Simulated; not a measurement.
# Charge state +1 of B_C in SiC (P6_3mc), part 2 of 2

Wanted: the geometry of B_C at charge +1 in SiC (P6_3mc), and the states that it brings. We take a cell of 108 host atoms with 1 C taken out and 1 B put in.

Plane-wave PAW DFT, r2SCAN; relaxation and single points of a defect supercell at fixed charge in a uniform background.

So far: Starting point; Relaxing the atoms, r2SCAN.

## Step 3: Single point on the relaxed structure

Level of this step: plane-wave PAW DFT, r2SCAN; single point of a charged defect supercell on the structure relaxed with r2SCAN; PAW set soft_1.

Defect states can disperse in a cell of this size, so the energy is taken again at a 2×2×2 shifted mesh, on the relaxed structure. This run also reports how far each state near the gap is spread, and the spin density at the nuclei.

The sampling is now a 2×2×2 shifted mesh.

Input file qp1_M2.point/input.yaml:

```yaml
crystal:
  checkpoint: "../qp1_M2.relax.run"
  host: checkpoint
total_charge: 1
basis:
  ecutwfc: 500
  xc_grid: 2
hamiltonian:
  xc: r2scan
  pseudopotentials: { kind: paw, paw: { folder: soft_1 } }
kpoints:
  mp_grid: { grid: [2, 2, 2], shift: [0.5, 0.5, 0.5] }
magnetization:
  spin_polarized: true
  initial_magnetization: 2
  spin_locking: { lock_magnetization: hard }
scf:
  occupations: { method: fermi_dirac, width: 0.01 }
  max_iter: 80
output:
  forces: true
  eigenvalues: true
  charged_corrections:
    epsilon: [7.09, 7.09, 7.35]
    static_epsilon: [10.43, 10.43, 10.95]
    defect_position: [0.555556, 0.444444, 0.541528]
  eigenstates: { localisation: true }
  populations: true
  efg: {}
checkpoint:
  read: "../qp1_M2.relax.run"
  write: "../qp1_M2.point.run"
  compress: false
  write_wavefunctions: false
  write_every: 100000
```

Run with:

```bash
dft run input.yaml --threads 4 --pin off --max-ram 15073MiB --backend cpu --events-out ev --progress --plain --runs-dir out
```

Numbers of over 12 decimals in the logs are rounded to 6 here.

Output:

```text
[...]
crystal.checkpoint: the structure is that of <dir>, a `relax` run, at its step 6: its result, under r2scan at a charge of 1 e; 108 atoms read, 0 with a starting moment; crystal.structure_sha256 for this input is
[...]
Crystal: 108 atoms, lattice volume = 1116.095 Å³
Basis set: ecut = 500 eV, 28399 PW (Γ), exchange–correlation on 144×144×240 points (8 copies of the dense FFT grid, shifted against one another)
Bands: 324, of which v1, the nominal top of the filled ones, is band 215 counted from 1 (214 counted from 0)
Symmetry: 1 space group operations
[...]
k-points: 4 of 8 (time reversal used)
[...]
Stability of the state it starts from, as read at its close in the collinear treatment: not read, because the mixer in use, unlike msr1, does not test its closes by its own steps (another_mixer); its run was given moments
Starting moments: Σ|m| = 2 μB on 108 of 108 sites; this step starts from the density that it was given
[...]
SCF iter  18: F=-48043.610707 eV  HF=-48043.610707 eV  |F-HF|=4.04e-9  |Δ(HF+E_count)|=   9.71e-9  Δρ=6.13e-7 (↑5.17e-7 ↓6.13e-7)  dr2=1.16e-8  dr2_τ=2.72e-11  dr2_m=3.30e-10  M=2.000 μB ∫|m|=2.206 μB  ethr=6.77e-12  ⟨swp⟩=4.2  Hψ=7402  notcnv=0
SCF 1 converged in 18 iterations: F = -48043.610707 eV  dr2 = 1.16e-8
[...]
this state was not tested for a lower state beside it, because the mixer in use, unlike msr1, does not test its closes by its own steps (another_mixer; see scf.mixing.algorithm and scf.lower_state_search)
SCF converged after 18 iterations
Magnetization: 2.0000 μB (216.0000 up, 214.0000 down)
Absolute magnetization: 2.2111 μB (∫|ρ↑−ρ↓|, with the PAW one-centre terms)
[...]
Per-site moments (μB) at R_I (Å): [(4.947900740814861e-6, 0.775339), (0.00102687, 0.775191), (-0.000553867, 0.775142), [... 105 left out ...]
Free energy (F): -48043.610707 eV
[...]
Internal energy: -48043.608963 eV  (E = F + TS)
E sigma→0 (E₀):  -48043.609835 eV
Entropy (-TS):   -0.001744 eV (-0.016 meV/atom)
Fermi energy:    9.474744 (↑ 10.720157, ↓ 9.474736) eV
[...]
--- Forces (eV/Å), atoms counted from 1 ---
  atom   1  Si     0.06802383    -0.00315231     0.04756319
  atom   2  Si     0.02563540     0.04744488    -0.04845078
  [... 42 atoms left out ...]
  atom  45  C     -0.03213477    -0.04865660     0.17122660
  [... 1 atom left out ...]
  atom  47  C      0.05733661    -0.06941122    -0.03985543
  [... 3 atoms left out ...]
  atom  51  Si     0.12181239    -0.11284471    -0.51216064
  [... 1 atom left out ...]
  atom  53  Si    -0.19682347     0.47238307    -0.31469625
  [... 5 atoms left out ...]
  atom  59  B      0.30044845    -0.17236734     0.48067722
  [... 11 atoms left out ...]
  atom  71  C      0.08328557     0.01951443    -0.03142062
  [... 17 atoms left out ...]
  atom  89  Si    -0.19784874     0.11245291     0.15837193
  [... 3 atoms left out ...]
  atom  93  C      0.06070462     0.06979137     0.15094090
  [... 1 atom left out ...]
  atom  95  C      0.10213161    -0.01767801    -0.03081774
  [... 5 atoms left out ...]
  atom 101  Si    -0.46988636    -0.06203285    -0.35674420
  [... 7 atoms left out ...]
  max |Σ_I F_I| component: 4.74e-2 eV/Å
--- PAW observables at the nuclei: V_zz in 10²¹ V/m², potentials from the cell's mean, atoms counted from 1 ---
  [... 88 lines on atoms farther from the defect left out ...]
  atom  45  C  V_zz =    -0.280471   η = 0.6936   by run symmetry: allowed
            electrostatic potential = -418.410305 V   contact ρ = 865.652733 e/Å³   contact ρ_s (e/Å³): all electrons +0.060130, valence +0.111493
  [... 2 lines on atoms farther from the defect left out ...]
  atom  47  C  V_zz =    +0.292926   η = 0.9549   by run symmetry: allowed
[...]
atom  51  Si V_zz =    +0.436196   η = 0.6508   by run symmetry: allowed
[...]
atom  53  Si V_zz =    -1.695587   η = 0.5575   by run symmetry: allowed
[...]
atom  59  B  V_zz =    -0.689458   η = 0.7666   by run symmetry: allowed
[...]
atom  71  C  V_zz =    -0.278111   η = 0.8094   by run symmetry: allowed
[...]
atom  89  Si V_zz =    +0.940732   η = 0.4463   by run symmetry: allowed
[...]
atom  93  C  V_zz =    +0.220105   η = 0.6805   by run symmetry: allowed
[...]
atom  95  C  V_zz =    +0.312899   η = 0.7306   by run symmetry: allowed
[...]
atom 101  Si V_zz =    -1.207254   η = 0.6647   by run symmetry: allowed
[...]
F Makov-Payne    = n/a  (the rows are of the electrons' constant alone; dft place-levels tells what screens the charge)
[...]
--- Band table (eV; the first three rows and the last of 8) ---
[...]
[... further k-points left out ...]
--- Löwdin populations: 108 sites ---
  site symbol       q [e]    m [muB]
     0     Si      2.9246    -0.0009
     1     Si      2.9259    -0.0022
  [... 42 atoms left out ...]
    44      C      4.9397     0.0690
  [... 1 atom left out ...]
    46      C      4.9410     0.0825
  [... 3 atoms left out ...]
    50     Si      3.0177     0.0221
  [... 1 atom left out ...]
    52     Si      3.0243     0.0024
  [... 5 atoms left out ...]
    58      B      3.8487     0.5865
  [... 11 atoms left out ...]
    70      C      4.9388     0.0860
  [... 17 atoms left out ...]
    88     Si      3.0051     0.0502
  [... 3 atoms left out ...]
    92      C      4.9455     0.0563
  [... 1 atom left out ...]
    94      C      4.9417     0.0795
  [... 5 atoms left out ...]
   100     Si      3.0192     0.0138
  [... 7 atoms left out ...]
  spilling = 0.010066 (of n_electrons = 430.000000)
```

Run time: 11 min. Hardware: 4 threads of Intel Xeon Platinum 8259CL at 2.50GHz (Skylake/Cascade Lake), shared host; peak memory 9.2 GiB.

In the SCF lines HF is the Harris–Foulkes energy and dr2 the Hartree energy of the density residual, in eV; the loop may stop once dr2 is under the threshold and the program's other checks hold. Hψ counts applications of the Hamiltonian.

Under r2SCAN at a 2×2×2 shifted mesh the largest force component on this structure is 0.51 eV/Å, so it isn't at rest in these settings.

States next to the filling edge at the first k-point, on the run's own zero (eigenstates.tsv). The participation number counts the atoms that a state is spread over, of 108; bands count from 0.

```
spin  band  energy (eV)  occupation  participation  largest share on  share
down   208        8.639        1.00           62.1               C58   0.04
down   209        8.742        1.00           68.0              C106   0.03
down   210        8.804        1.00           62.2               B59   0.06
down   211        8.906        1.00           64.7               C43   0.04
down   212        8.988        1.00           67.4               B59   0.05
down   213        9.079        1.00           64.6               B59   0.07
down   214        9.509        0.03           14.7               B59   0.21
down   215        9.591        0.00           12.7               B59   0.22
down   216       12.275        0.00          100.5              Si40   0.02
down   217       12.283        0.00          100.8              Si99   0.02
down   218       12.558        0.00           97.4              Si27   0.02
  up   210        8.693        1.00           64.1               B59   0.06
  up   211        8.835        1.00           66.7               B59   0.03
  up   212        8.917        1.00           73.4               C79   0.03
  up   213        8.999        1.00           69.4               B59   0.04
  up   214        9.127        1.00           27.4               B59   0.14
  up   215        9.228        1.00           46.1               B59   0.09
  up   216       12.255        0.00          101.1              Si75   0.02
  up   217       12.264        0.00          100.4              Si99   0.02
  up   218       12.538        0.00           97.6              Si99   0.02
  up   219       12.546        0.00           96.2              Si52   0.02
  up   220       12.818        0.00          105.5              Si75   0.01
```

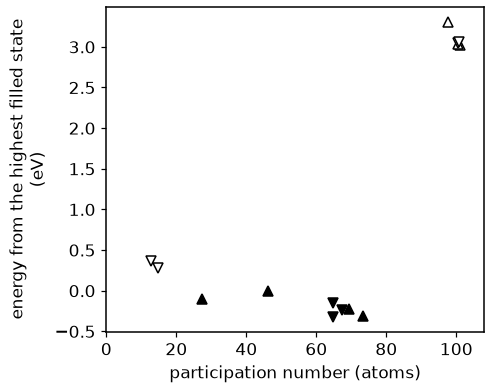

States next to the filling edge at the first k-point: energy against spread. Filled marks are occupied, open marks empty; triangles up and down are the spins.

Löwdin populations of the atoms near the centre, and their excess over far atoms of the same element, which can also hold differences between inequivalent host sites (the log counts sites from 0):

```
 atom  distance from the centre (Å)  electrons  excess
  B59                          0.05      3.849       -
Si101                          1.97      3.019   0.084
 Si89                          1.97      3.005   0.070
 Si53                          1.98      3.024   0.089
 Si51                          1.99      3.018   0.083
  C95                          3.08      4.942  -0.028
  C47                          3.08      4.941  -0.029
  C45                          3.09      4.940  -0.030
```

The largest moments in the atoms' spheres: B59 0.29, C71 0.06, C23 0.05, C47 0.05, C92 0.05, C57 0.05 μB.

Contact couplings A = (2/3) μ0 ge μB gN μN ρs / (2S h), for each element's most abundant magnetic isotope:

```
 atom  isotope  distance from the centre (Å)  contact spin density (e/Å³)  A (MHz)
  B59      11B                          0.05                        0.176     18.7
 Si53     29Si                          1.98                       -0.216     14.2
Si101     29Si                          1.97                       -0.160     10.5
 Si51     29Si                          1.99                       -0.136      9.0
  C71      13C                          3.10                       0.0946      7.9
  C23      13C                          3.10                       0.0911      7.6
  C47      13C                          3.08                       0.0902      7.5
  C95      13C                          3.08                       0.0855      7.1
  Si5     29Si                          4.74                       -0.100      6.6
  C57      13C                          3.10                       0.0780      6.5
```

From the caveats of place-levels on the r2SCAN run of this state at a 2×2×2 shifted mesh, each cut to its opening words:

- charge +1 (2 μB): it parts from the run at its places by a charge that spreads by about 1.9 Å along one vector (1.4 Å or more is wide), by its potential at epsilon [7.09, 7.09, [...]
- charge +1 (2 μB): a band-filling correction moves a carrier to the host's band edge, which changes its energy by -0.006 eV
- charge +1 (2 μB): the host's ions (past the first shell or, of a walk that freed a part, those that it held) aren't shown at rest: they stand up to 0.037 Å off their sites, 0.99 [...]
- charge +1 (2 μB): flagged: stability check not made

## Step 4: Summary of results

```
charge                                                                 : +1
total moment                                                           : 2.00 μB, locked in the input
energy gained in the first finished relaxation of this state as set up : 3.43 eV, from the randomly displaced start
largest displacement from the ideal sites                              : 0.10 Å
neighbours of B59                                                      : Si 1.94, Si 1.95, Si 2.00, Si 2.00, C 3.06, C 3.07, C 3.09, C 3.09, C 3.09, C 3.11, C 3.11, C 3.11, C 3.11, C 3.12 Å
move of B59 off its site                                               : 0.04 Å
states at the filling edge                                             : filled in part
largest moment in an atom's sphere                                     : 0.29 μB on B59
```

In words: At charge +1 the cell relaxes by 3.43 eV from its start (a figure that depends in part on that start) in its first finished relaxation; after the last one (r2SCAN) atoms stand up to 0.10 Å from the ideal sites. place-levels (r2SCAN) holds charge +1 at 2 μB (lowest) and 0 μB (0.08 eV over the lowest), and puts (+1/0) at -0.09 eV (with band filling) above the valence top, with a gap of 2.37 eV. The energy fell by 3.432 eV from the randomly displaced start; against the sites as typed, Si51 ends farthest off, by 0.10 Å, once the mean shift is taken out. Against a neutral run at the same places, place-levels reads the difference in charge as wide (1.87 Å where it is widest against the cell, wide from 1.39 Å); the carrier so read can be that of either run. Under r2SCAN at a 2×2×2 shifted mesh, some levels at the filling edge are filled in part, under a smearing of 0.01 eV. Under r2SCAN at a 2×2×2 shifted mesh, the place-levels run that reads this state adds a band-filling term of -0.01 eV, which it does where it finds carriers beyond a band edge of the host. Under r2SCAN the spin or a carrier reads as spread out; as far as it is, those hyperfine couplings shrink as the cell grows and aren't those of a centre alone. What this leaves open: r2SCAN makes the gap too small and tends to spread out bound carriers; force components of up to 0.51 eV/Å remain in a run at the final settings.

[Logs are printed without paths, hosts, clocks, repeated set-up lines and the standing remarks that a program may print on its own settings, such as how far it seeks lower states.]

[Hosts, paths, dates, database ids (printed as entryN), source tags and the programs' standing remarks are cut or masked in the printed files.]

[A defect's name tells the site on which it was built; relaxed atoms can leave that site.]

[For some hosts the program warned that the k-mesh of the response run may be too coarse for force constants and the static dielectric constant; such warnings are not shown here.]
